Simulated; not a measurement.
**Electron–phonon scattering in BaAs2Pd2 (P4/mmm)**

Question: is the lattice of BaAs2Pd2 (P4/mmm) stable, and if so, what are its coupling constant and resistivity?

Method: DFT PBEsol, scalar-relativistic, plane waves, PAW.

**What experiment says.**

For BaPd2As2 (PdAs flux-grown single crystal), “Superconducting and Normal State Properties of APd2As2 (A = Ca, Sr, Ba) Single Crystals” (2013, arxiv:1304.7148) gives, by low-temperature heat capacity: Sommerfeld coefficient γ (normal-state gamma per mol formula unit) 4.79 ± 0.02 mJ/(mol K²).

### 1. The starting structure

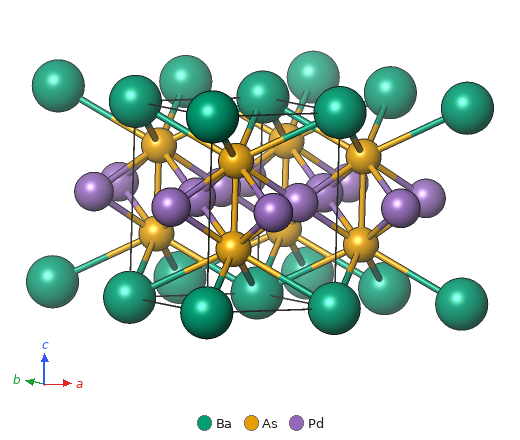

The starting structure, seen slightly off an axis (barium teal, arsenic orange, palladium purple). 2×2×1 cells are drawn. Some periodic images of atoms are drawn too.

### 2. Relaxation

Lattice constant and positions set the bands and the force constants, so the cell is relaxed first.

Input file input.yaml:

```yaml
crystal:
  lattice:
    - [4.37614244, 0.0, 0.0]
    - [0.0, 4.37614244, 0.0]
    - [0.0, 0.0, 5.78547594]
  atoms:
    - { symbol: Ba, position: [0.0, 0.0, 0.0] }
    - { symbol: As, position: [0.5, 0.5, 0.72470684] }
    - { symbol: As, position: [0.5, 0.5, 0.27529316] }
    - { symbol: Pd, position: [0.5, 0.0, 0.5] }
    - { symbol: Pd, position: [0.0, 0.5, 0.5] }
kpoints:
  mp_grid: { grid: [6, 6, 4] }
hamiltonian:
  xc: pbesol
scf:
  occupations: { method: gaussian, width: 0.1 }
output:
  forces: true
  stress: true
  eigenvalues: true
relax:
  adjacent_minimum: "off"
  f_tol: 0.005
  max_steps: 80
  cell: { stress_tol: 0.05 }
```

Launch:

```
$ dft run input.yaml --threads 16 --pin off --max-ram 61440MiB --backend cuda --events-out ev --progress --plain --runs-dir out --max-vram 78GiB
```

Numbers of over 12 decimals in the logs are rounded to 6 here.

The log of the run:

```text
Engine: dft, aarch64-unknown-linux-gnu
Pseudopotentials: kind: paw
Pseudopotential: Ba, paw, valence charge 10, recommended cutoff 420 eV (normal), Ba.paw
Pseudopotential: As, paw, valence charge 15, recommended cutoff 420 eV (normal), As.paw
Pseudopotential: Pd, paw, valence charge 18, recommended cutoff 420 eV (normal), Pd.paw
Functional definition: PBEsol
  exchange = pbesol_x
  correlation = pbesol_c
[...]
Crystal: 5 atoms, lattice volume = 110.795 Å³
Basis set: ecut = 420 eV, 2147 PW (Γ), exchange–correlation on 60×60×80 points (8 copies of the dense FFT grid, shifted against one another)
Bands: 46, of which v1, the nominal top of the filled ones, is band 38 counted from 1 (37 counted from 0)
Symmetry: 16 space group operations
Space group: P4/mmm (ITA 123), of the structure as read, at distance tolerance 4.8e-5 Å
k-points: 30 of 144
Non-local potential: Ba, projectors of the file, l = 0: 3, l = 1: 2, l = 2: 2, l = 3: 2
Non-local potential: As, projectors of the file, l = 0: 2, l = 1: 2, l = 2: 3, l = 3: 1
Non-local potential: Pd, projectors of the file, l = 0: 2, l = 1: 2, l = 2: 2, l = 3: 1
PAW form: soft (Blöchl's): semilocal exchange-correlation on the pseudo side does not see the compensation charge
PAW frozen core: Ba, regenerated for the run's functional, and the local potential with it (the file was generated under x = pbe(κ = 0.804, μ = 0.219515), c = pbe(β = 0.066725))
PAW frozen core: As, regenerated for the run's functional, and the local potential with it (the file was generated under x = pbe(κ = 0.804, μ = 0.219515), c = pbe(β = 0.066725))
PAW frozen core: Pd, regenerated for the run's functional, and the local potential with it (the file was generated under x = pbe(κ = 0.804, μ = 0.219515), c = pbe(β = 0.066725))
PAW one-centre angular grid: Ba, 194 points (default); XC on 64 Gauss nodes
PAW one-centre angular grid: As, 590 points (default); XC on 64 Gauss nodes
PAW one-centre angular grid: Pd, 590 points (default); XC on 64 Gauss nodes
Initial density: superposition of atomic densities (neutral atoms: chi_scale 0, normalization atom), corrected by the library's trained network
Initial wavefunctions: pseudopotential atomic-orbital guess
[...]
Functional: x = pbesol(κ = 0.804, μ = 0.123457), c = pbesol(β = 0.046)
SCF iter   1: F=—  HF=-29305.812972 eV  |F-HF|=—  |Δ(HF+E_count)|=         —  Δρ=6.39e-3  dr2=3.80e-2  ethr=1.77e-3  ⟨swp⟩=8.8  Hψ=6002  notcnv=0
preconditioner: auto → Kerker (q_TF=auto, 2.562 Å⁻¹)  [metal: Δε(μ)=0.009 eV  Ē_g=8.758 eV  σ=0.100 eV  W_gap=0.05  n_scr=28 (ndim 8)  ℏωp=21.7 eV  f_vac=0.004  D(μ)=3.12/eV (n_scr^D=20)]
SCF iter   2: F=—  HF=-29305.804536 eV  |F-HF|=—  |Δ(HF+E_count)|=   8.44e-3  Δρ=3.12e-3  dr2=1.27e-2  ethr=5.01e-5  ⟨swp⟩=2.6  Hψ=2666  notcnv=0
[...]
SCF iter   8: F=-29305.800740 eV  HF=-29305.800740 eV  |F-HF|=1.01e-8  |Δ(HF+E_count)|=   8.18e-8  Δρ=5.38e-6  dr2=4.99e-8  ethr=1.32e-10  ⟨swp⟩=10.4  Hψ=7903  notcnv=0
SCF 1 converged in 8 iterations: F = -29305.800740 eV  dr2 = 4.99e-8
  greatest PAW one-centre occupation: 0.999 electrons in one spin orbital (limit 2), on the As atom at site 2 (counted from 0), in its partial waves of l = 2
relax step   1: F+E_penalty+E_count = -29305.80074015 eV  Δ(F+E_penalty+E_count) = +0.000e0 eV  max|allowed force component| = 4.070e-1 eV/Å  Δτ_max = 0.0000 Å  P = -1.806 GPa  Ω = 110.795 Å³  (8 SCF iters, dr2 threshold 1.00e-7 eV, accepted)
[...]
Crystal: 5 atoms, lattice volume = 105.118 Å³
Basis set: ecut = 420 eV, 2051 PW (Γ), exchange–correlation on 60×60×80 points (8 copies of the dense FFT grid, shifted against one another)
[...]
iter 1 solved again at ethr=6.34e-4 eV; its pass at ethr=3.10e-3 eV (dr2=4.82e-1 eV) is discarded
SCF iter   1: F=—  HF=-29305.936174 eV  |F-HF|=—  |Δ(HF+E_count)|=         —  Δρ=1.34e-2  dr2=4.82e-1  ethr=6.34e-4  ⟨swp⟩=1.0  Hψ=7728  notcnv=0
preconditioner: auto → Kerker (q_TF=auto, 2.585 Å⁻¹)  [metal: Δε(μ)=0.015 eV  Ē_g=8.802 eV  σ=0.100 eV  W_gap=0.09  n_scr=28 (ndim 8)  ℏωp=22.3 eV  f_vac=0.001  D(μ)=3.88/eV (n_scr^D=28)]
[...]
SCF 2 converged in 8 iterations: F = -29305.862621 eV  dr2 = 1.49e-7
[...]
SCF 3 converged in 6 iterations: F = -29305.866490 eV  dr2 = 1.98e-7
[...]
SCF 4 converged in 6 iterations: F = -29305.867445 eV  dr2 = 5.35e-8
[...]
SCF 5 converged in 7 iterations: F = -29305.868611 eV  dr2 = 4.25e-8
[...]
SCF 6 converged in 7 iterations: F = -29305.868767 eV  dr2 = 3.13e-8
[...]
SCF 7 converged in 7 iterations: F = -29305.868834 eV  dr2 = 2.54e-9
[...]
SCF 8 converged in 7 iterations: F = -29305.867791 eV  dr2 = 8.88e-12
[...]
basis re-selected at this cell: Δ(F+E_penalty+E_count) = +1.043e-3 eV, ΔP = +0.005 GPa vs the last step (what re-selecting the basis moved, of the pressure what is left beyond the Pulay correction that the steps carried, after the strain that the cell walked since its last selection, with what the two solves' SCF thresholds leave and, on support functions, any second-order correction that the steps lacked; it is no m [...]
SCF converged after 7 iterations
Free energy (F): -29305.867791 eV
Harris-Foulkes:  -29305.867791 eV  (|F-HF|=0.00e0)
Internal energy: -29305.859765 eV  (E = F + TS)
E sigma→0 (E₀):  -29305.863778 eV
Entropy (-TS):   -0.008026 eV (-1.605 meV/atom)
Fermi energy:    13.568724 eV
--- Per-component energies (eV) ---
  E_band       = -874.993122
  E_kinetic    = 1408.467887
  E_local      = -9537.646316  (includes V_loc(G=0)·N_el)
  E_nonlocal   = -837.206464
  E_hartree    = 4525.078493
  E_xc         = -662.281036
  E_vxc        = -720.066993  (∫ρ·V_xc dr)
  E_paw        = -16099.104314  (= ΣΔE_a)
  E_vpaw       = -238.698553  (= ΣTr[D̂ρ^β])
  E_aug_tail   = 0.000422  (compensation charges beyond the density's cutoff)
  E_ewald      = -8105.857775
  E_core_change = 2.689339  (= ΣΔE_core)
  E_smearing   = -0.008026  (= −TS)
  E_closure    = -0.000000  (closes the sum)
  Σ components = -29305.867791   (vs F -29305.867791, Δ=0.00e0)
--- Forces (eV/Å), atoms counted from 1 ---
  atom   1  Ba    -0.00000000    -0.00000000     0.00000000
  atom   2  As     0.00000000     0.00000000     0.00019736
  atom   3  As     0.00000000     0.00000000    -0.00019736
  atom   4  Pd    -0.00000000     0.00000000     0.00000000
  atom   5  Pd     0.00000000    -0.00000000     0.00000000
  max |Σ_I F_I| component: 2.17e-19 eV/Å
--- Stress (GPa, compression-positive) ---
        0.005348       0.000000       0.000000
        0.000000       0.005348       0.000000
        0.000000       0.000000       0.017865
  P = ⅓ Tr σ = 0.0095 GPa (0.095 kbar)
--- Band table (eV; the first three rows and the last of 30) ---
  k-point 0: bands = [... 34 lower, 11.3542, 11.7542, 12.6736, 14.7987, 16.0712, 16.0712, 16.3285, 17.8928, ... 4 higher]
  k-point 1: bands = [... 34 lower, 11.5867, 11.7601, 12.6736, 14.4126, 15.4797, 15.5646, 15.5646, 16.7800, ... 4 higher]
  k-point 2: bands = [... 34 lower, 11.7715, 12.2809, 12.6737, 13.6254, 14.0072, 15.2514, 15.2514, 16.4831, ... 4 higher]
  k-point 29: bands = [... 34 lower, 11.5946, 11.7881, 12.4314, 13.3255, 13.3255, 14.7105, 15.5291, 18.8550, ... 4 higher]
--- Relaxed structure (7 steps of the walk, 7 accepted, 1 SCFs on fresh bases) ---
  F+E_penalty+E_count = -29305.86779050 eV   max|allowed force component| = 1.974e-4 eV/Å   (the final SCF, on the basis selected at the relaxed cell)
  cell:  # Å, volume = 104.7422 Å³
    - [4.320943, 0, 0.0]
    - [0, 4.320943, 0.0]
    - [0.0, 0.0, 5.610024]
  atoms:
    - { symbol: Ba, position: [0, 0, 0.0] }
    - { symbol: As, position: [0.5, 0.5, 0.742454] }
    - { symbol: As, position: [0.5, 0.5, 0.257546] }
    - { symbol: Pd, position: [0.5, 0, 0.500000] }
    - { symbol: Pd, position: [0, 0.5, 0.500000] }
```

Run time: 10 s. Hardware: 1 × NVIDIA GB200 with 16 threads of Arm Neoverse V2, shared host; peak memory 1.1 GiB.

Step by step:

```csv
step,energy less that of the first step (eV),largest force component (eV/Å),pressure (GPa),volume (Å³)
1,0.0000,0.4070,-1.81,110.80
2,-0.0619,0.1952,0.91,105.12
3,-0.0658,0.0563,0.13,105.69
4,-0.0667,0.0124,-0.04,105.57
5,-0.0679,0.0032,-0.11,105.09
6,-0.0680,0.0130,0.00,104.61
7,-0.0681,0.0000,0.00,104.74
8,-0.0671,0.0002,0.01,104.74
```

The log counts 1 steps on a newly chosen plane-wave basis, not all of them marked here; energy and pressure can jump at such steps.

Forces are held to the 16 operations that the run works with; a distortion that breaks them can't arise in this run.

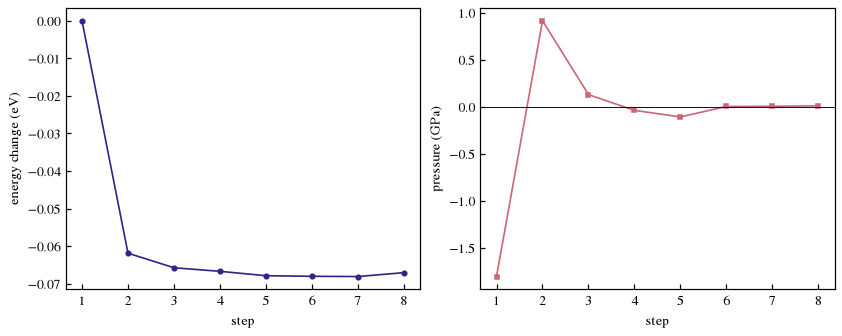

Energy and pressure along the relaxation.

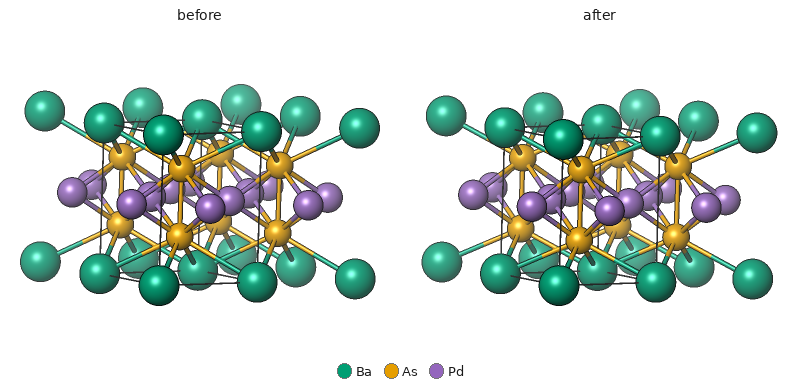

Before and after, at one scale.

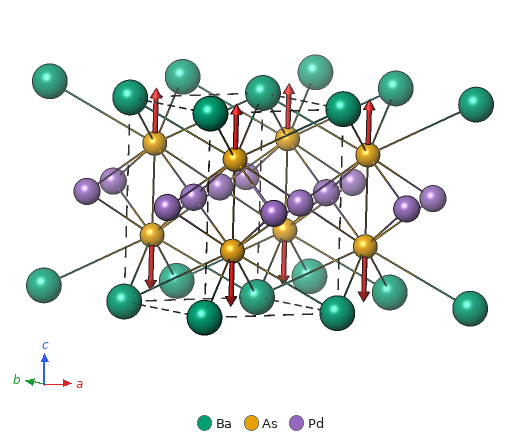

Displacements in the relaxation, exaggerated, measured against the changing cell; the longest in the cell stands for 0.10 Å. 2×2×1 cells are drawn. Some periodic images of atoms are drawn too.

```csv
"conventional cell, symmetrised",before,after,change
a (Å),4.376,4.321,-1.3 %
b (Å),4.376,4.321,-1.3 %
c (Å),5.785,5.610,-3.0 %
volume (Å³/atom),22.16,20.95,-5.5 %
```

The atoms that moved most (Å, as changes of fractional coordinates times the final cell):

```csv
atom,dx,dy,dz,length
As2,0.000,0.000,0.100,0.100
As3,0.000,0.000,-0.100,0.100
```

The relaxed structure:

```cif
data_structure
_symmetry_space_group_name_H-M 'P 1'
_symmetry_Int_Tables_number 1
_cell_length_a 4.3209
_cell_length_b 4.3209
_cell_length_c 5.6100
_cell_angle_alpha 90.000
_cell_angle_beta 90.000
_cell_angle_gamma 90.000
_cell_volume 104.74
loop_
_atom_site_label
_atom_site_type_symbol
_atom_site_fract_x
_atom_site_fract_y
_atom_site_fract_z
_atom_site_occupancy
Ba1 Ba 0.00000 0.00000 0.00000 1
As2 As 0.50000 0.50000 0.74245 1
As3 As 0.50000 0.50000 0.25755 1
Pd4 Pd 0.50000 0.00000 0.50000 1
Pd5 Pd 0.00000 0.50000 0.50000 1
```

Numbers from this step:

```yaml
pressure: 0.009521 GPa
volume_per_atom: 20.95 Å³/atom
metallic_on_mesh: yes
gap_on_the_k_mesh: 0 eV
```

The largest force is now 2.0e-4 eV/Å and the largest stress component 0.018 GPa.

### 3. Tight relaxation

Phonons are second derivatives about the minimum, so the remaining forces must be small: the thresholds are tightened.

Input file input.yaml:

```yaml
crystal:
  lattice:
    - [4.3209425467, 0.0, 0.0]
    - [0.0, 4.3209425467, 0.0]
    - [0.0, 0.0, 5.6100238636]
  atoms:
    - { symbol: Ba, position: [0.0, 0.0, 0.0] }
    - { symbol: As, position: [0.5, 0.5, 0.7424542992] }
    - { symbol: As, position: [0.5, 0.5, 0.2575457008] }
    - { symbol: Pd, position: [0.5, 0.0, 0.5] }
    - { symbol: Pd, position: [0.0, 0.5, 0.5] }
kpoints:
  mp_grid: { grid: [6, 6, 6] }
hamiltonian:
  xc: pbesol
scf:
  occupations: { method: methfessel_paxton, width: 0.2 }
output:
  forces: true
  stress: true
  eigenvalues: true
relax:
  adjacent_minimum: "off"
  f_tol: 0.001
  max_steps: 60
  cell: { stress_tol: 0.01 }
```

The log of the run:

```text
[the first part of the log is left out]
  E_core_change = 2.689339  (= ΣΔE_core)
  E_smearing   = 0.009776  (= −TS)
  E_closure    = -0.000000  (closes the sum)
  Σ components = -29305.876481   (vs F -29305.876481, Δ=0.00e0)
--- Forces (eV/Å), atoms counted from 1 ---
  atom   1  Ba    -0.00000000     0.00000000     0.00000000
  atom   2  As     0.00000000     0.00000000     0.00011365
  atom   3  As    -0.00000000     0.00000000    -0.00011365
  atom   4  Pd     0.00000000     0.00000000     0.00000000
[...]
0.000000       0.000000       0.001245
  P = ⅓ Tr σ = 0.0002 GPa (0.002 kbar)
--- Band table (eV; the first three rows and the last of 40) ---
[...]
--- Relaxed structure (5 steps of the walk, 5 accepted, 1 SCFs on fresh bases) ---
[...]
cell:  # Å, volume = 105.3580 Å³
    - [4.323697, 0, 0.0]
    - [0, 4.323697, 0.0]
    - [0.0, 0.0, 5.635819]
  atoms:
    - { symbol: Ba, position: [0, 0, 0.0] }
    - { symbol: As, position: [0.5, 0.5, 0.739479] }
    - { symbol: As, position: [0.5, 0.5, 0.260521] }
    - { symbol: Pd, position: [0.5, 0, 0.5] }
    - { symbol: Pd, position: [0, 0.5, 0.5] }
```

Elapsed: 7.2 s, on 1 × NVIDIA GB200 with 16 threads; peak memory 1.1 GiB; 16 s of CPU time.

The steps of the relaxation:

```csv
step,energy less that of the first step (eV),largest force component (eV/Å),pressure (GPa),volume (Å³)
1,0.0000,0.0957,0.06,104.74
2,-0.0011,0.0186,-0.07,105.22
3,-0.0013,0.0024,0.04,105.20
4,-0.0014,0.0023,-0.02,105.39
5,-0.0014,0.0001,0.00,105.36
6,-0.0015,0.0001,0.00,105.36
```

The log counts 1 steps on a newly chosen plane-wave basis, not all of them marked here; energy and pressure can jump at such steps.

```csv
"conventional cell, symmetrised",before,after,change
a (Å),4.321,4.324,+0.1 %
b (Å),4.321,4.324,+0.1 %
c (Å),5.610,5.636,+0.5 %
volume (Å³/atom),20.95,21.07,+0.6 %
```

The atoms that moved most (Å, as changes of fractional coordinates times the final cell):

```csv
atom,dx,dy,dz,length
As2,0.000,0.000,-0.017,0.017
As3,0.000,0.000,0.017,0.017
```

The relaxed structure:

```xyz
5
Lattice="4.3237 0.0000 0.0000 0.0000 4.3237 0.0000 0.0000 0.0000 5.6358" Properties=species:S:1:pos:R:3 pbc="T T T"
Ba    0.0000    0.0000    0.0000
As    2.1618    2.1618    4.1676
As    2.1618    2.1618    1.4682
Pd    2.1618    0.0000    2.8179
Pd    0.0000    2.1618    2.8179
```

Numbers from this step:

| Property | Result |
| --- | --- |
| pressure | 1.78e-4 GPa |
| volume per atom | 21.07 Å³/atom |

The largest force is now 1.1e-4 eV/Å and the largest stress component 0.0012 GPa, small enough for phonons.

(Continued in part 2 of 4.)

[Logs are printed without paths, hosts, clocks, repeated set-up lines and the standing remarks that a program may print on its own settings, such as how far it seeks lower states.]

[Hosts, paths, dates, database ids (printed as entryN), source tags and the programs' standing remarks are cut or masked in the printed files.]
